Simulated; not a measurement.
**CHClGe (singlet): from Hartree-Fock to the top rungs at distance Ge2–Cl3 = 7.268 Å, cc-pVDZ**

How much of the correlation energy of CHClGe (singlet) does each wave-function method recover here?

Method: cc-pVDZ, core rule «outside noble gas», up to 20 orbitals frozen; program: unnamed code, Gaussian basis.

The runs, in order: UHF; CCSD(T) on RHF; CCSD(T) on UHF; CISD; CCSDT(Q) on RHF; CASSCF and MRCISD+Q, 2 electrons in 2 orbitals; CASSCF and NEVPT2, 2 electrons in 2 orbitals; CASSCF and MRCISD+Q, 8 electrons in 8 orbitals; CASSCF and NEVPT2, 8 electrons in 8 orbitals.

32 further runs of the same task are left out: 30 that didn't finish, 2 set aside as unsound or not needed.

### 1 What is computed

The geometry derives from a PBE0/def2-TZVP stationary point (not a proven minimum). One bond is set to the value named and the two fragments are kept rigid. No spin-orbit coupling is included. The filled d shell of Ge may be among the frozen orbitals whatever the setting's name suggests; the logs give the count.

4 atoms, charge 0, spin multiplicity 1.

Atoms are counted from 1 here; the program's logs count them from 0.

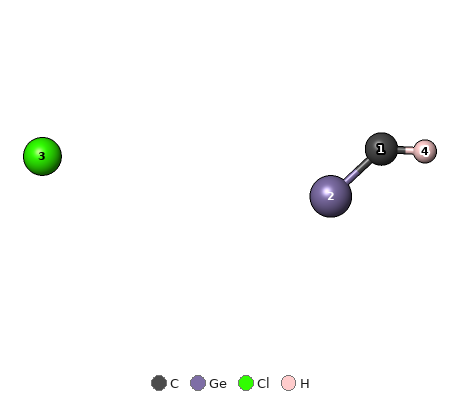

The structure; carbon dark grey, germanium purple, chlorine green, hydrogen pink; atoms are numbered from 1 in the order of the file.

In the tables R marks a restricted determinant and U an unrestricted one; 'pair' is the active space of 2 electrons in 2 orbitals; 'frontier' is the active space of 8 electrons in 8 orbitals; energies count from the table's Hartree-Fock row.

### 2 UHF

File in.yaml:

```yaml
crystal:
  periodic: [false, false, false]
  atoms:
    - {symbol: C, position_ang: [0.000000, -0.433815, 3.290838]}
    - {symbol: Ge, position_ang: [0.000000, 0.617084, 1.909171]}
    - {symbol: Cl, position_ang: [0.000000, -1.109888, -5.150672]}
    - {symbol: H, position_ang: [0.000000, -0.263655, 4.364654]}
basis:
  gaussian: {orbitals: cc-pVDZ}
magnetization: {spin_polarized: true, initial_magnetization: 0}
hamiltonian: {xc: hf}
output: {orbitals: {seedname: orbitals}}
```

Started as:

```sh
$ dft run in.yaml --threads 1 --pin off --events-out ev --progress --plain --max-ram 2393MiB
```

Log:

```text
Functional definition: HF
  name "HF"
  cite "Fock, Z. Phys. 61, 126 (1930) doi:10.1007/BF01340294"
  parent pbe
  exchange = exact_x
  correlation = 0
700 factors; integrals over basis functions are off by at most 7.0e-4 eV
mean field evaluation 1: about -70010.1452 eV, gradient 1.8e1 eV
mean field evaluation 2: about -70010.1489 eV, gradient 1.8e1 eV
mean field evaluation 4: about -70011.3581 eV, gradient 1.5e1 eV
mean field evaluation 8: about -69999.8504 eV, gradient 3.0e1 eV
mean field evaluation 16: about -70015.2229 eV, gradient 5.3e0 eV
mean field evaluation 32: about -70018.7599 eV, gradient 3.8e-4 eV
mean field evaluation 64: about -70017.5846 eV, gradient 1.2e1 eV
mean field evaluation 96: about -70018.7597 eV, gradient 7.3e-2 eV
mean field evaluation 128: about -70018.7573 eV, gradient 3.4e-1 eV
mean field evaluation 160: about -70018.5811 eV, gradient 2.6e0 eV
mean field evaluation 192: about -70017.9537 eV, gradient 3.1e0 eV
mean field evaluation 224: about -70018.7597 eV, gradient 3.0e-4 eV
mean field evaluation 256: about -70015.5757 eV, gradient 1.2e1 eV
mean field evaluation 288: about -70018.3139 eV, gradient 2.3e-1 eV
mean field evaluation 320: about -70018.4037 eV, gradient 6.7e-1 eV
mean field evaluation 352: about -70016.2291 eV, gradient 8.1e-1 eV
mean field evaluation 384: about -70015.4219 eV, gradient 6.3e0 eV
mean field evaluation 416: about -70016.8033 eV, gradient 4.2e0 eV
mean field evaluation 448: about -70018.7585 eV, gradient 1.0e-1 eV
mean field evaluation 480: about -70018.7590 eV, gradient 7.7e-3 eV
mean field -70018.75990866 eV, -2573.1419662231 hartree, gradient 9.4e-6 eV, S^2 1.554476; 5 other end points of the search recorded, 0 dependent functions left out
reference -70018.75990866 eV, -2573.1419662231 hartree; 28, 28 occupied and 36, 36 virtual orbitals, 700 factors
Total energy: -70018.75990866 eV, -2573.1419662231 hartree
```

Run time: 12 s. Hardware: 1 thread of Intel Xeon Platinum 8488C, shared host.

From the report: ⟨S²⟩ of the determinant 1.554 (pure singlet: 0.00). The determinant is far from a pure spin state, so its energy mixes those of several spin states (harmless only where they are near-degenerate, as at dissociation).

The unrestricted solution breaks the spin symmetry, so the restricted determinant is unstable here.

### 3 CCSD(T) on RHF

in.yaml, as its differences from that of step 2:

```diff
@@ -9,4 +9,3 @@
   gaussian: {orbitals: cc-pVDZ}
-magnetization: {spin_polarized: true, initial_magnetization: 0}
-hamiltonian: {xc: hf}
-output: {orbitals: {seedname: orbitals}}
+magnetization: {spin_polarized: false}
+correlation: {method: ccsd_t, electrons: outside_noble_gas}
```

Launched as before.

Log, cut to the lines that bear on the results:

```text
Functional definition: HF
  name "HF"
  cite "Fock, Z. Phys. 61, 126 (1930) doi:10.1007/BF01340294"
  parent pbe
[...]
700 factors; integrals over basis functions are off by at most 7.0e-4 eV
[...]
mean field -70013.92016881 eV, -2572.9641090642 hartree, gradient 9.7e-7 eV, S^2 0.000000; 21 other end points of the search recorded, 0 dependent functions left out; unrestricted orbitals would lower it
[...]
determinant -70013.92016881 eV, -2572.9641090642 hartree, with singles and doubles -70025.09812818 eV, -2573.3748914944 hartree
determinant -70013.91701502 eV, -2572.9639931647 hartree, with singles and doubles -70025.09250605 eV, -2573.3746848849 hartree
determinant -70013.91657375 eV, -2572.9639769482 hartree, with singles and doubles -70025.09222156 eV, -2573.3746744300 hartree
determinant -70013.78350297 eV, -2572.9590866872 hartree, with singles and doubles -70025.19761014 eV, -2573.3785473888 hartree
[...]
determinant -70013.78350297 eV, -2572.9590866872 hartree, with singles and doubles -70025.19760919 eV, -2573.3785473541 hartree
determinant -70013.78350297 eV, -2572.9590866872 hartree, with singles and doubles -70026.33308032 eV, -2573.4202751485 hartree
[...]
unrestricted determinant -70018.75990863 eV, -2573.1419662221 hartree, S^2 1.5545
20 core orbitals not correlated: weight in the atoms' cores, before any rotation towards them, 0.999 or more for the frozen orbitals, at most 0.001 for the correlated occupied ones
reference -70013.78350297 eV, -2572.9590866872 hartree; 8, 8 occupied and 36, 36 virtual orbitals, 700 factors
second order -12.09641704 eV of doubles, -0.00000000 eV of singles
cycle   1  -9.52943267 eV  change    -1.9e0 eV  update   2.1e-1
[...]
cycle  30  -12.54957530 eV  change   -2.2e-6 eV  update   5.1e-6
perturbative correction -6.45018969 eV, -0.2370400988 hartree
WARN: the results are in doubt because among natural orbitals full CI differs from the method by +2.994 eV
Total energy: -70032.78326795 eV, -2573.6573151718 hartree
In doubt: among natural orbitals full CI differs from the method by +2.994 eV
```

Run time: 50 s. Hardware: 1 thread of Intel Xeon Platinum 8488C, shared host.

From the report: correlation -18.9998 eV; T1 0.164; largest double amplitude 1.06. Mind the lines of doubt at the end of the log.

### 4 CCSD(T) on UHF

in.yaml, as its differences from that of step 3:

```diff
@@ -9,3 +9,3 @@
   gaussian: {orbitals: cc-pVDZ}
-magnetization: {spin_polarized: false}
+magnetization: {spin_polarized: true, initial_magnetization: 0}
 correlation: {method: ccsd_t, electrons: outside_noble_gas}
```

Same command.

Log, cut to the lines that bear on the results:

```text
Functional definition: HF
  name "HF"
  cite "Fock, Z. Phys. 61, 126 (1930) doi:10.1007/BF01340294"
  parent pbe
[...]
700 factors; integrals over basis functions are off by at most 7.0e-4 eV
[...]
mean field -70018.75990866 eV, -2573.1419662231 hartree, gradient 3.4e-10 eV, S^2 1.554475; 40 other end points of the search recorded, 0 dependent functions left out
determinant -70018.75990866 eV, -2573.1419662231 hartree, with singles and doubles -70027.61653465 eV, -2573.4674412252 hartree
determinant -70018.75972384 eV, -2573.1419594312 hartree, with singles and doubles -70027.61663925 eV, -2573.4674450689 hartree
determinant -70018.75844574 eV, -2573.1419124618 hartree, with singles and doubles -70027.61533821 eV, -2573.4673972569 hartree
determinant -70018.59463803 eV, -2573.1358926396 hartree, with singles and doubles -70027.48477187 eV, -2573.4625990322 hartree
[...]
determinant -70018.31084669 eV, -2573.1254635002 hartree, with singles and doubles -70027.49240641 eV, -2573.4628795964 hartree
determinant -70018.30840493 eV, -2573.1253737670 hartree, with singles and doubles -70027.50286368 eV, -2573.4632638941 hartree
determinant -70018.30803963 eV, -2573.1253603427 hartree, with singles and doubles -70027.50248102 eV, -2573.4632498316 hartree
20 core orbitals not correlated: weight in the atoms' cores, before any rotation towards them, 0.999 or more for the frozen orbitals, at most 0.002 for the correlated occupied ones
reference -70018.75990866 eV, -2573.1419662231 hartree; 8, 8 occupied and 36, 36 virtual orbitals, 700 factors
second order -7.19005794 eV of doubles, -0.00000000 eV of singles
cycle   1  -8.87652074 eV  change   -2.7e-6 eV  update   4.8e-6
cycle   2  -8.87652386 eV  change   -3.1e-6 eV  update   4.0e-6
perturbative correction -0.27187139 eV, -0.0099910893 hartree
Total energy: -70027.90830391 eV, -2573.4781635476 hartree
```

Wall time 2.2 min (1 thread of Intel Xeon Platinum 8488C, shared host).

From the report: ⟨S²⟩ of the determinant 1.554 (pure singlet: 0.00); correlation -9.1484 eV; T1 0.064; largest double amplitude 0.16. The determinant is far from a pure spin state, so its energy mixes those of several spin states (harmless only where they are near-degenerate, as at dissociation).

### 5 CISD

in.yaml, as its differences from that of step 4:

```diff
@@ -9,3 +9,2 @@
   gaussian: {orbitals: cc-pVDZ}
-magnetization: {spin_polarized: true, initial_magnetization: 0}
-correlation: {method: ccsd_t, electrons: outside_noble_gas}
+correlation: {active_space: {ras: {orbitals: [8, 0, 36], electrons: 16, max_holes: 2, max_particles: 2}, fixed_orbitals: true}}
```

Same command.

Log, cut to the lines that bear on the results:

```text
Functional definition: HF
  name "HF"
  cite "Fock, Z. Phys. 61, 126 (1930) doi:10.1007/BF01340294"
  parent pbe
[...]
700 factors; integrals over basis functions are off by at most 7.0e-4 eV
[...]
mean field -70013.92016881 eV, -2572.9641090642 hartree, gradient 9.7e-7 eV, S^2 0.000000; 17 other end points of the search recorded, 0 dependent functions left out
reference -70013.92016881 eV, -2572.9641090642 hartree; 28, 28 occupied and 36, 36 virtual orbitals, 700 factors
state -70023.39049169 eV, -2573.3121370108 hartree
Total energy: -70023.39049169 eV, -2573.3121370108 hartree
```

Wall time 10 s (1 thread of Intel Xeon Platinum 8488C, shared host).

From the report: 118,801 determinants.

### 6 CCSDT(Q) on RHF

in.yaml, as its differences from that of step 5:

```diff
@@ -9,2 +9,3 @@
   gaussian: {orbitals: cc-pVDZ}
-correlation: {active_space: {ras: {orbitals: [8, 0, 36], electrons: 16, max_holes: 2, max_particles: 2}, fixed_orbitals: true}}
+magnetization: {spin_polarized: false}
+correlation: {method: ccsdt_q, electrons: outside_noble_gas}
```

Launched as before.

Log, cut to the lines that bear on the results:

```text
Functional definition: HF
  name "HF"
  cite "Fock, Z. Phys. 61, 126 (1930) doi:10.1007/BF01340294"
  parent pbe
[...]
1179 factors; integrals over basis functions are off by at most 2.1e-7 eV
[...]
mean field -70013.92029392 eV, -2572.9641136618 hartree, gradient 1.6e-8 eV, S^2 0.000000; 20 other end points of the search recorded, 0 dependent functions left out; unrestricted orbitals would lower it
[...]
determinant -70013.92029392 eV, -2572.9641136618 hartree, with singles and doubles -70025.09829162 eV, -2573.3748975005 hartree
determinant -70013.91714017 eV, -2572.9639977636 hartree, with singles and doubles -70025.09266830 eV, -2573.3746908475 hartree
determinant -70013.78362774 eV, -2572.9590912725 hartree, with singles and doubles -70025.19777015 eV, -2573.3785532693 hartree
determinant -70013.77648381 eV, -2572.9588287380 hartree, with singles and doubles -70025.19257838 eV, -2573.3783624751 hartree
[...]
determinant -70013.78362774 eV, -2572.9590912725 hartree, with singles and doubles -70025.19776868 eV, -2573.3785532150 hartree
determinant -70013.78362774 eV, -2572.9590912725 hartree, with singles and doubles -70026.33323711 eV, -2573.4202809104 hartree
[...]
unrestricted determinant -70018.76003180 eV, -2573.1419707484 hartree, S^2 1.5544
20 core orbitals not correlated: weight in the atoms' cores, before any rotation towards them, 0.999 or more for the frozen orbitals, at most 0.001 for the correlated occupied ones
reference -70013.78362774 eV, -2572.9590912725 hartree; 8, 8 occupied and 36, 36 virtual orbitals, 1179 factors
second order -12.09644239 eV of doubles, -0.00000000 eV of singles
cycle   1  -9.52947367 eV  change    -1.9e0 eV  update   2.2e-1
[...]
cycle  90  -14.12182467 eV  change    2.6e-8 eV  update   5.1e-7
perturbative correction -0.71426077 eV, -0.0262485990 hartree
WARN: the results are in doubt because among natural orbitals full CI differs from the method by +0.093 eV
Total energy: -70028.61971317 eV, -2573.5043073559 hartree
In doubt: among natural orbitals full CI differs from the method by +0.093 eV
```

Run time: 2.4 min. Hardware: 1 thread of Intel Xeon Platinum 8488C, shared host; peak memory 0.6 GiB.

From the report: correlation -14.8361 eV; T1 0.181; largest double amplitude 1.43. The program marks this result as in doubt; its last lines say why.

(Part 1 of 2 ends here.)
